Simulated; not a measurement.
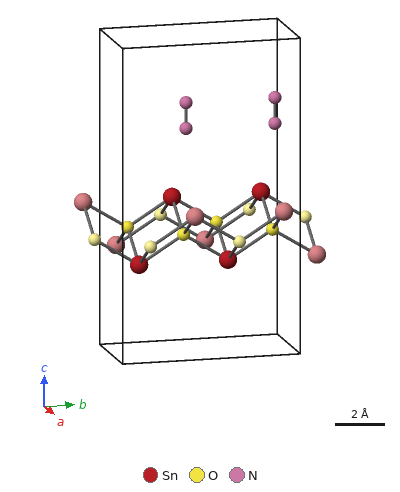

Figure 1. The input geometry (ball-and-stick view of the 1 × 2 repeat of the cell, with the vacuum cut short, seen slightly off an axis; neighbours outside the cell are drawn fainter). An atom can appear more than once, as a periodic image. Near neighbours in the periodic cell (some may lie outside the picture): Sn has 4 O at 2.25 Å; O has 4 Sn at 2.25 Å; N has 1 N at 1.10 Å.

SnNO: geometry relaxation (part 1 of 2)

System: SnNO (slab, 6 atoms in the cell).
Method: DFT PBE+D3(BJ), scalar-relativistic, plane waves, PAW, no spin polarisation.

The structure derives from a Materials Project entry. The input holds or restrains some coordinates. Forces given for the steps count only the free coordinates.

## The program's output
```
Engine: dft, x86_64-unknown-linux-gnu
Pseudopotentials: kind: paw
Pseudopotential: Sn, paw, valence charge 14, recommended cutoff 420 eV (normal), Sn.paw
Pseudopotential: O, paw, valence charge 6, recommended cutoff 420 eV (normal), O.paw
Pseudopotential: N, paw, valence charge 5, recommended cutoff 420 eV (normal), N.paw
Functional definition: PBE
  parameter kappa = 0.804
  parameter beta = 0.06672455060314922
  exchange = pbe_x(kappa = kappa, mu = beta*pi^2/3)
  correlation = pbe_c(beta = beta)
Crystal: 6 atoms, lattice volume = 276.812 Å³
Basis set: ecut = 420 eV, 5407 PW (Γ), exchange–correlation on 54×54×256 points (8 copies of the dense FFT grid, shifted against one another)
Bands: 31, of which v1, the nominal top of the filled ones, is band 25 counted from 1 (24 counted from 0)
Symmetry: 2 space group operations
Space group: Cm (ITA 8), of the structure as read, at distance tolerance 6.5e-5 Å
k-points: 16 of 49 (time reversal used)
Non-local potential: Sn, projectors of the file, l = 0: 2, l = 1: 2, l = 2: 2, l = 3: 2
Non-local potential: O, projectors of the file, l = 0: 2, l = 1: 2, l = 2: 1
Non-local potential: N, projectors of the file, l = 0: 2, l = 1: 2, l = 2: 1
PAW form: soft (Blöchl's): semilocal exchange-correlation on the pseudo side does not see the compensation charge
PAW one-centre angular grid: Sn, 590 points (default); XC on 64 Gauss nodes
PAW one-centre angular grid: O, 110 points (default); XC on 64 Gauss nodes
PAW one-centre angular grid: N, 110 points (default); XC on 64 Gauss nodes
Initial density: superposition of atomic densities (neutral atoms: chi_scale 0, normalization atom), corrected by the library's trained network
Initial wavefunctions: pseudopotential atomic-orbital guess
Functional: x = pbe(κ = 0.804, μ = 0.2195149727645171), c = pbe(β = 0.06672455060314922)
SCF iter   1: F=—  HF=-13951.852706 eV  |F-HF|=—  |Δ(HF+E_count)|=         —  Δρ=4.52e-3  dr2=3.10e-1  ethr=1.77e-3  p=-0.234 e·Å  D=-1.53e-1 V/Å  ΔV_dip=2.90 eV  dr2_dipole=2.07e-1  V_vac-E_F(+/−)=6.00/3.09 eV  ⟨swp⟩=6.9  Hψ=2519  notcnv=0
efield: sawtooth ramp at fractional position 0.8614 (placed from the atoms, in the widest stretch of the axis that holds none; the zero of the levels goes with the place), width 0.0400; the density the first Hamiltonian is built on has a dipole p = -0.234 e·Å; the dipole correction subtracts the counter field D = -1.53e-1 V/Å, which shifts the + side's vacuum level by +2.90 eV against the − side's; the planar-averaged density in the ramp window peaks in size at 9.8e-5 e/Å³
preconditioner: auto → Resta (q_TF=auto, 2.051 Å⁻¹)  ε∞=1.9  [insulator: Δε(μ)=2.786 eV  Ē_g=16.783 eV  σ=0.050 eV  W_gap=1.00  n_scr=40 (ndim 8)  ℏωp=15.8 eV  f_vac=0.578  D(μ)=0.00/eV (n_scr^D=0)  ε∞_Penn≈1.9  vacuum switching on, ρ_ref=2.0e-2 e/Å³]
SCF iter   2: F=—  HF=-13951.727251 eV  |F-HF|=—  |Δ(HF+E_count)|=   1.25e-1  Δρ=5.86e-3  dr2=1.38e-1  ethr=6.19e-4  p=0.026 e·Å  D=1.67e-2 V/Å  ΔV_dip=-0.32 eV  dr2_dipole=8.30e-3  V_vac-E_F(+/−)=4.07/4.38 eV  ⟨swp⟩=3.1  Hψ=944  notcnv=0  defer=28
SCF iter   3: F=—  HF=-13951.702737 eV  |F-HF|=—  |Δ(HF+E_count)|=   2.45e-2  Δρ=2.49e-3  dr2=2.60e-2  ethr=2.77e-4  p=-0.010 e·Å  D=-6.27e-3 V/Å  ΔV_dip=0.12 eV  dr2_dipole=5.40e-3  V_vac-E_F(+/−)=4.23/4.11 eV  ⟨swp⟩=2.2  Hψ=1096  notcnv=0  defer=28
SCF iter   4: F=—  HF=-13951.697948 eV  |F-HF|=—  |Δ(HF+E_count)|=   4.79e-3  Δρ=1.53e-3  dr2=9.22e-3  ethr=5.20e-5  p=0.023 e·Å  D=1.51e-2 V/Å  ΔV_dip=-0.29 eV  dr2_dipole=6.94e-4  V_vac-E_F(+/−)=3.94/4.22 eV  ⟨swp⟩=2.1  Hψ=940  notcnv=0  defer=28
SCF iter   5: F=—  HF=-13951.696130 eV  |F-HF|=—  |Δ(HF+E_count)|=   1.82e-3  Δρ=4.98e-4  dr2=5.09e-4  ethr=1.84e-5  p=0.042 e·Å  D=2.74e-2 V/Å  ΔV_dip=-0.52 eV  dr2_dipole=1.15e-6  V_vac-E_F(+/−)=3.85/4.37 eV  ⟨swp⟩=2.0  Hψ=1030  notcnv=0  defer=28
SCF iter   6: F=—  HF=-13951.696261 eV  |F-HF|=—  |Δ(HF+E_count)|=   1.30e-4  Δρ=1.88e-4  dr2=8.65e-5  ethr=1.02e-6  p=0.043 e·Å  D=2.78e-2 V/Å  ΔV_dip=-0.53 eV  dr2_dipole=2.31e-7  V_vac-E_F(+/−)=3.86/4.39 eV  ⟨swp⟩=2.1  Hψ=602  notcnv=0  defer=28
SCF iter   7: F=—  HF=-13951.696271 eV  |F-HF|=—  |Δ(HF+E_count)|=   9.71e-6  Δρ=9.33e-5  dr2=2.28e-5  ethr=1.73e-7  p=0.043 e·Å  D=2.80e-2 V/Å  ΔV_dip=-0.53 eV  dr2_dipole=3.50e-7  V_vac-E_F(+/−)=3.86/4.39 eV  ⟨swp⟩=2.0  Hψ=688  notcnv=0  defer=28
SCF iter   8: F=-13951.696270 eV  HF=-13951.696269 eV  |F-HF|=4.56e-7  |Δ(HF+E_count)|=   1.35e-6  Δρ=1.85e-5  dr2=6.03e-7  ethr=3.12e-8  p=0.043 e·Å  D=2.82e-2 V/Å  ΔV_dip=-0.54 eV  dr2_dipole=2.00e-9  V_vac-E_F(+/−)=3.86/4.39 eV  ⟨swp⟩=20.2  Hψ=5303  notcnv=0
SCF 1 converged in 8 iterations: F = -13951.696270 eV  dr2 = 6.03e-7
  greatest PAW one-centre occupation: 0.993 electrons in one spin orbital (limit 2), on the Sn atom at site 0 (counted from 0), in its partial waves of l = 2
relax step   1: F+E_penalty+E_count = -13951.69626964 eV  Δ(F+E_penalty+E_count) = +0.000e0 eV  max|allowed force component| = 5.455e-1 eV/Å  Δτ_max = 0.0000 Å  (8 SCF iters, dr2 threshold 1.56e-5 eV, accepted)
Initial density: handed on by an earlier stage of this run
Initial wavefunctions: those handed on with the density
iter 1 solved again at ethr=1.08e-3 eV; its pass at ethr=3.10e-3 eV (dr2=5.38e-1 eV) is discarded
SCF iter   1: F=—  HF=-13951.857390 eV  |F-HF|=—  |Δ(HF+E_count)|=         —  Δρ=2.90e-2  dr2=5.49e-1  ethr=1.08e-3  p=0.043 e·Å  D=2.82e-2 V/Å  ΔV_dip=-0.54 eV  dr2_dipole=5.28e-3  V_vac-E_F(+/−)=3.82/4.35 eV  ⟨swp⟩=1.0  Hψ=2224  notcnv=0  defer=8
efield: sawtooth ramp at fractional position 0.8614 (handed on by an earlier solve), width 0.0400; the density the first Hamiltonian is built on has a dipole p = 0.043 e·Å; the dipole correction subtracts the counter field D = 2.82e-2 V/Å, which shifts the + side's vacuum level by -0.54 eV against the − side's; the planar-averaged density in the ramp window peaks in size at 6.3e-6 e/Å³
preconditioner: auto → Resta (q_TF=auto, 2.051 Å⁻¹)  ε∞=1.9  [insulator: Δε(μ)=2.056 eV  Ē_g=16.423 eV  σ=0.050 eV  W_gap=1.00  n_scr=40 (ndim 8)  ℏωp=15.8 eV  f_vac=0.572  D(μ)=0.00/eV (n_scr^D=0)  ε∞_Penn≈1.9  vacuum switching on, ρ_ref=2.0e-2 e/Å³]
SCF iter   2: F=—  HF=-13951.835546 eV  |F-HF|=—  |Δ(HF+E_count)|=   2.18e-2  Δρ=1.48e-2  dr2=2.51e-1  ethr=1.08e-3  p=-0.000 e·Å  D=-8.72e-5 V/Å  ΔV_dip=0.00 eV  dr2_dipole=7.90e-3  V_vac-E_F(+/−)=4.24/4.24 eV  ⟨swp⟩=2.0  Hψ=936  notcnv=0  defer=8
SCF iter   3: F=—  HF=-13951.825385 eV  |F-HF|=—  |Δ(HF+E_count)|=   1.02e-2  Δρ=9.55e-3  dr2=1.54e-1  ethr=5.01e-4  p=0.051 e·Å  D=3.33e-2 V/Å  ΔV_dip=-0.63 eV  dr2_dipole=4.91e-3  V_vac-E_F(+/−)=3.76/4.39 eV  ⟨swp⟩=3.0  Hψ=1119  notcnv=0  defer=24
SCF iter   4: F=—  HF=-13951.801572 eV  |F-HF|=—  |Δ(HF+E_count)|=   2.38e-2  Δρ=6.27e-4  dr2=3.71e-4  ethr=3.08e-4  p=0.033 e·Å  D=2.15e-2 V/Å  ΔV_dip=-0.41 eV  dr2_dipole=1.54e-7  V_vac-E_F(+/−)=3.93/4.34 eV  ⟨swp⟩=2.0  Hψ=933  notcnv=0  defer=27
SCF iter   5: F=—  HF=-13951.801400 eV  |F-HF|=—  |Δ(HF+E_count)|=   1.71e-4  Δρ=1.78e-4  dr2=7.77e-5  ethr=7.42e-7  p=0.032 e·Å  D=2.08e-2 V/Å  ΔV_dip=-0.40 eV  dr2_dipole=8.60e-6  V_vac-E_F(+/−)=3.93/4.32 eV  ⟨swp⟩=2.0  Hψ=882  notcnv=0  defer=27
SCF iter   6: F=—  HF=-13951.801395 eV  |F-HF|=—  |Δ(HF+E_count)|=   5.41e-6  Δρ=8.38e-5  dr2=2.01e-5  ethr=3.72e-8  p=0.033 e·Å  D=2.18e-2 V/Å  ΔV_dip=-0.41 eV  dr2_dipole=7.19e-7  V_vac-E_F(+/−)=3.92/4.33 eV  ⟨swp⟩=18.7  Hψ=5664  notcnv=0
SCF iter   7: F=-13951.801391 eV  HF=-13951.801392 eV  |F-HF|=5.09e-7  |Δ(HF+E_count)|=   3.04e-6  Δρ=1.77e-5  dr2=9.52e-7  ethr=3.72e-8  p=0.033 e·Å  D=2.17e-2 V/Å  ΔV_dip=-0.41 eV  dr2_dipole=1.55e-7  V_vac-E_F(+/−)=3.92/4.33 eV  ⟨swp⟩=13.8  Hψ=4835  notcnv=0
SCF 2 converged in 7 iterations: F = -13951.801391 eV  dr2 = 9.52e-7
[... from here on the iterations of each SCF are left out, up to the last one ...]
relax step   2: F+E_penalty+E_count = -13951.80139146 eV  Δ(F+E_penalty+E_count) = -1.051e-1 eV  max|allowed force component| = 2.274e-1 eV/Å  Δτ_max = 0.1955 Å  (7 SCF iters, dr2 threshold 1.86e-5 eV, accepted)
efield: sawtooth ramp at fractional position 0.8614 (handed on by an earlier solve), width 0.0400; the density the first Hamiltonian is built on has a dipole p = 0.033 e·Å; the dipole correction subtracts the counter field D = 2.17e-2 V/Å, which shifts the + side's vacuum level by -0.41 eV against the − side's; the planar-averaged density in the ramp window peaks in size at 6.0e-6 e/Å³
preconditioner: auto → Resta (q_TF=auto, 2.051 Å⁻¹)  ε∞=1.9  [insulator: Δε(μ)=2.221 eV  Ē_g=16.445 eV  σ=0.050 eV  W_gap=1.00  n_scr=40 (ndim 8)  ℏωp=15.8 eV  f_vac=0.570  D(μ)=0.00/eV (n_scr^D=0)  ε∞_Penn≈1.9  vacuum switching on, ρ_ref=2.0e-2 e/Å³]
SCF 3 converged in 9 iterations: F = -13951.863668 eV  dr2 = 5.65e-9
relax step   3: F+E_penalty+E_count = -13951.86366828 eV  Δ(F+E_penalty+E_count) = -6.228e-2 eV  max|allowed force component| = 2.102e-1 eV/Å  Δτ_max = 0.1989 Å  (9 SCF iters, dr2 threshold 3.23e-6 eV, accepted)
efield: sawtooth ramp at fractional position 0.8614 (handed on by an earlier solve), width 0.0400; the density the first Hamiltonian is built on has a dipole p = 0.024 e·Å; the dipole correction subtracts the counter field D = 1.57e-2 V/Å, which shifts the + side's vacuum level by -0.30 eV against the − side's; the planar-averaged density in the ramp window peaks in size at 6.1e-6 e/Å³
preconditioner: auto → Resta (q_TF=auto, 2.051 Å⁻¹)  ε∞=1.9  [insulator: Δε(μ)=2.366 eV  Ē_g=16.469 eV  σ=0.050 eV  W_gap=1.00  n_scr=40 (ndim 8)  ℏωp=15.8 eV  f_vac=0.568  D(μ)=0.00/eV (n_scr^D=0)  ε∞_Penn≈1.9  vacuum switching on, ρ_ref=2.0e-2 e/Å³]
SCF 4 converged in 8 iterations: F = -13951.897093 eV  dr2 = 1.92e-7
relax step   4: F+E_penalty+E_count = -13951.89709333 eV  Δ(F+E_penalty+E_count) = -3.343e-2 eV  max|allowed force component| = 8.615e-2 eV/Å  Δτ_max = 0.1949 Å  (8 SCF iters, dr2 threshold 7.68e-6 eV, accepted)
efield: sawtooth ramp at fractional position 0.8614 (handed on by an earlier solve), width 0.0400; the density the first Hamiltonian is built on has a dipole p = 0.017 e·Å; the dipole correction subtracts the counter field D = 1.09e-2 V/Å, which shifts the + side's vacuum level by -0.21 eV against the − side's; the planar-averaged density in the ramp window peaks in size at 6.3e-6 e/Å³
preconditioner: auto → Resta (q_TF=auto, 2.051 Å⁻¹)  ε∞=1.9  [insulator: Δε(μ)=2.399 eV  Ē_g=16.421 eV  σ=0.050 eV  W_gap=1.00  n_scr=40 (ndim 8)  ℏωp=15.8 eV  f_vac=0.566  D(μ)=0.00/eV (n_scr^D=0)  ε∞_Penn≈1.9  vacuum switching on, ρ_ref=2.0e-2 e/Å³]
SCF 5 converged in 9 iterations: F = -13951.901842 eV  dr2 = 3.74e-9
relax step   5: F+E_penalty+E_count = -13951.90184159 eV  Δ(F+E_penalty+E_count) = -4.748e-3 eV  max|allowed force component| = 1.701e0 eV/Å  Δτ_max = 0.1766 Å  (9 SCF iters, dr2 threshold 1.25e-6 eV, accepted)
efield: sawtooth ramp at fractional position 0.8614 (handed on by an earlier solve), width 0.0400; the density the first Hamiltonian is built on has a dipole p = 0.012 e·Å; the dipole correction subtracts the counter field D = 7.62e-3 V/Å, which shifts the + side's vacuum level by -0.14 eV against the − side's; the planar-averaged density in the ramp window peaks in size at 5.8e-6 e/Å³
preconditioner: auto → Resta (q_TF=auto, 2.051 Å⁻¹)  ε∞=1.9  [insulator: Δε(μ)=2.431 eV  Ē_g=16.456 eV  σ=0.050 eV  W_gap=1.00  n_scr=40 (ndim 8)  ℏωp=15.8 eV  f_vac=0.565  D(μ)=0.00/eV (n_scr^D=0)  ε∞_Penn≈1.9  vacuum switching on, ρ_ref=2.0e-2 e/Å³]
SCF 6 converged in 6 iterations: F = -13951.917316 eV  dr2 = 5.93e-6
relax step   6: F+E_penalty+E_count = -13951.91731551 eV  Δ(F+E_penalty+E_count) = -1.547e-2 eV  max|allowed force component| = 3.528e-1 eV/Å  Δτ_max = 0.1132 Å  (6 SCF iters, dr2 threshold 1.00e-4 eV, accepted)
efield: sawtooth ramp at fractional position 0.8614 (handed on by an earlier solve), width 0.0400; the density the first Hamiltonian is built on has a dipole p = 0.009 e·Å; the dipole correction subtracts the counter field D = 6.13e-3 V/Å, which shifts the + side's vacuum level by -0.12 eV against the − side's; the planar-averaged density in the ramp window peaks in size at 6.2e-6 e/Å³
preconditioner: auto → Resta (q_TF=auto, 2.051 Å⁻¹)  ε∞=1.9  [insulator: Δε(μ)=2.534 eV  Ē_g=16.479 eV  σ=0.050 eV  W_gap=1.00  n_scr=40 (ndim 8)  ℏωp=15.8 eV  f_vac=0.565  D(μ)=0.00/eV (n_scr^D=0)  ε∞_Penn≈1.9  vacuum switching on, ρ_ref=2.0e-2 e/Å³]
SCF 7 converged in 8 iterations: F = -13951.920958 eV  dr2 = 9.43e-8
relax step   7: F+E_penalty+E_count = -13951.92095829 eV  Δ(F+E_penalty+E_count) = -3.643e-3 eV  max|allowed force component| = 1.025e-1 eV/Å  Δτ_max = 0.1227 Å  (8 SCF iters, dr2 threshold 7.78e-6 eV, accepted)
efield: sawtooth ramp at fractional position 0.8614 (handed on by an earlier solve), width 0.0400; the density the first Hamiltonian is built on has a dipole p = 0.007 e·Å; the dipole correction subtracts the counter field D = 4.59e-3 V/Å, which shifts the + side's vacuum level by -0.09 eV against the − side's; the planar-averaged density in the ramp window peaks in size at 6.1e-6 e/Å³
preconditioner: auto → Resta (q_TF=auto, 2.051 Å⁻¹)  ε∞=1.9  [insulator: Δε(μ)=2.571 eV  Ē_g=16.480 eV  σ=0.050 eV  W_gap=1.00  n_scr=40 (ndim 8)  ℏωp=15.8 eV  f_vac=0.564  D(μ)=0.00/eV (n_scr^D=0)  ε∞_Penn≈1.9  vacuum switching on, ρ_ref=2.0e-2 e/Å³]
SCF 8 converged in 7 iterations: F = -13951.922098 eV  dr2 = 1.38e-7
relax step   8: F+E_penalty+E_count = -13951.92209758 eV  Δ(F+E_penalty+E_count) = -1.139e-3 eV  max|allowed force component| = 9.074e-2 eV/Å  Δτ_max = 0.0983 Å  (7 SCF iters, dr2 threshold 6.57e-7 eV, accepted)
efield: sawtooth ramp at fractional position 0.8614 (handed on by an earlier solve), width 0.0400; the density the first Hamiltonian is built on has a dipole p = 0.006 e·Å; the dipole correction subtracts the counter field D = 3.60e-3 V/Å, which shifts the + side's vacuum level by -0.07 eV against the − side's; the planar-averaged density in the ramp window peaks in size at 5.9e-6 e/Å³
preconditioner: auto → Resta (q_TF=auto, 2.051 Å⁻¹)  ε∞=1.9  [insulator: Δε(μ)=2.575 eV  Ē_g=16.474 eV  σ=0.050 eV  W_gap=1.00  n_scr=40 (ndim 8)  ℏωp=15.8 eV  f_vac=0.564  D(μ)=0.00/eV (n_scr^D=0)  ε∞_Penn≈1.9  vacuum switching on, ρ_ref=2.0e-2 e/Å³]
SCF 9 converged in 8 iterations: F = -13951.922321 eV  dr2 = 4.43e-9
relax step   9: F+E_penalty+E_count = -13951.92232113 eV  Δ(F+E_penalty+E_count) = -2.235e-4 eV  max|allowed force component| = 1.496e-2 eV/Å  Δτ_max = 0.0585 Å  (8 SCF iters, dr2 threshold 6.95e-7 eV, accepted)
iter 1 solved again at ethr=8.50e-12 eV; its pass at ethr=3.10e-3 eV (dr2=4.25e-9 eV) is discarded
SCF iter   1: F=—  HF=-13951.922295 eV  |F-HF|=—  |Δ(HF+E_count)|=         —  Δρ=1.44e-6  dr2=4.29e-9  ethr=8.50e-12  p=0.005 e·Å  D=3.11e-3 V/Å  ΔV_dip=-0.06 eV  dr2_dipole=7.55e-10  V_vac-E_F(+/−)=4.06/4.12 eV  ⟨swp⟩=2.0  Hψ=1486  notcnv=0
efield: sawtooth ramp at fractional position 0.8614 (handed on by an earlier solve), width 0.0400; the density the first Hamiltonian is built on has a dipole p = 0.005 e·Å; the dipole correction subtracts the counter field D = 3.11e-3 V/Å, which shifts the + side's vacuum level by -0.06 eV against the − side's; the planar-averaged density in the ramp window peaks in size at 6.1e-6 e/Å³
preconditioner: auto → Resta (q_TF=auto, 2.051 Å⁻¹)  ε∞=1.9  [insulator: Δε(μ)=2.572 eV  Ē_g=16.472 eV  σ=0.050 eV  W_gap=1.00  n_scr=40 (ndim 8)  ℏωp=15.8 eV  f_vac=0.564  D(μ)=0.00/eV (n_scr^D=0)  ε∞_Penn≈1.9  vacuum switching on, ρ_ref=2.0e-2 e/Å³]
SCF iter   2: F=-13951.922321 eV  HF=-13951.922321 eV  |F-HF|=4.33e-10  |Δ(HF+E_count)|=   2.66e-5  Δρ=6.94e-7  dr2=1.22e-9  ethr=8.50e-12  p=0.005 e·Å  D=3.12e-3 V/Å  ΔV_dip=-0.06 eV  dr2_dipole=2.51e-11  V_vac-E_F(+/−)=4.06/4.12 eV  ⟨swp⟩=10.0  Hψ=3553  notcnv=0
SCF 10 converged in 2 iterations: F = -13951.922321 eV  dr2 = 1.22e-9
relax step  10: F+E_penalty+E_count = -13951.92232113 eV  Δ(F+E_penalty+E_count) = -2.927e-9 eV  max|allowed force component| = 1.493e-2 eV/Å  Δτ_max = 0.0000 Å  (2 SCF iters, accepted)
```

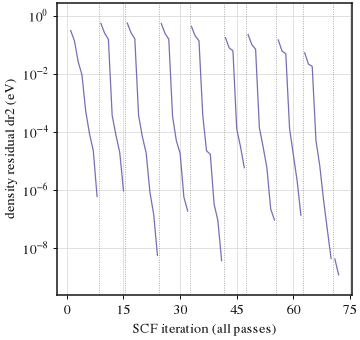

Figure 2. Convergence of the self-consistent field: density residual dr2 against the SCF iteration. The dotted lines part the SCF passes of the relaxation: geometry steps, rejected trials and re-solves on a re-selected basis. The 10 passes take 2 to 9 iterations each, 72 in all.

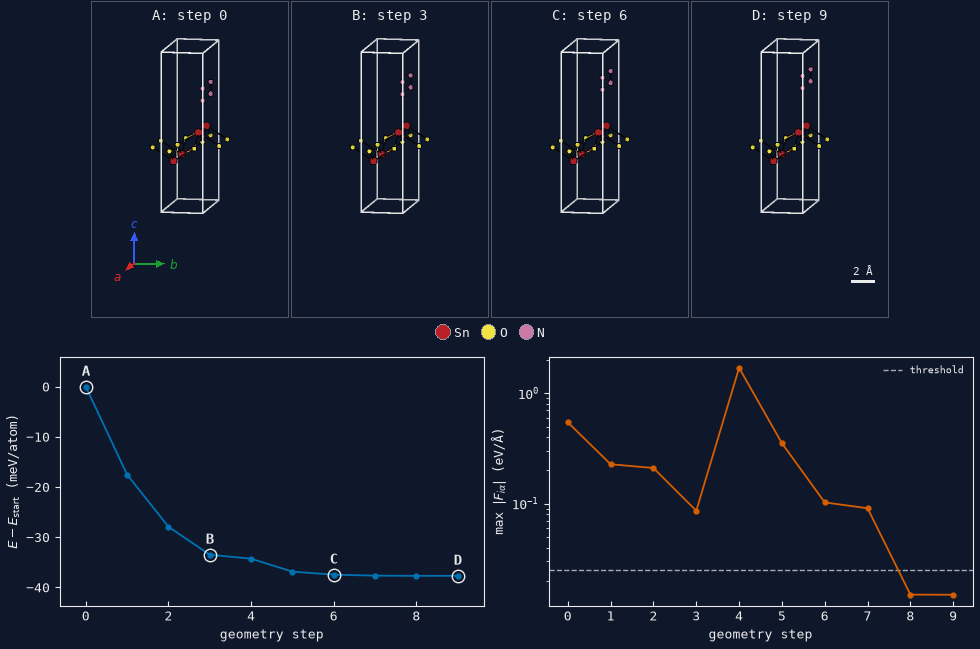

Figure 3. Frames of the restrained relaxation (ball-and-stick view of the 2 × 1 repeat of the cell, with the vacuum cut short, with bonded neighbours outside it, seen slightly off an axis) above the curves, on which the letters mark them (the first geometry is step 0 here and step 1 in the log).

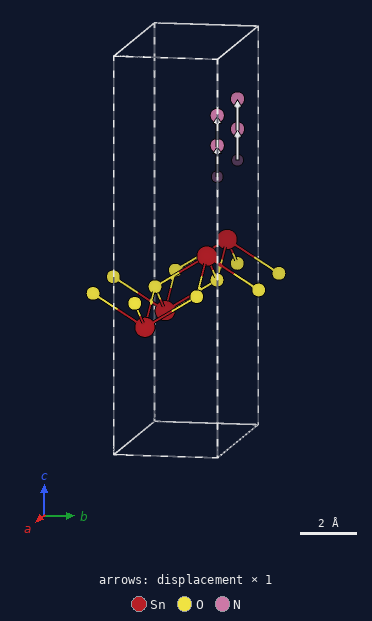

Figure 4. Start (faint) and end (solid) with the displacements as white arrows, at true length (ball-and-stick view of the 2 × 1 repeat of the cell, with the vacuum cut short, with bonded neighbours outside it, seen slightly off an axis). Over 9 geometry steps the energy falls by 37.7 meV per atom. The largest force component goes from 0.55 to 0.015 eV/Å. The largest moves, 1.15 Å, are those of N5 and N6. Sn and O stay in place. The cell doesn't change. (Atoms are counted from 1 in the order of the input.)

Timing: the PBE+D3(BJ) relaxation behind this (6 atoms in its input) needed 82 s of wall time on one thread of Intel Xeon 6975P-C (Granite Rapids), with a peak memory of 0.5 GiB. The command was `dft run input.yaml --threads 1 --pin off --max-ram 3072MiB --backend cpu --events-out ev --progress --plain --runs-dir out`. The host was shared, so the time is rough. The program was a development build.
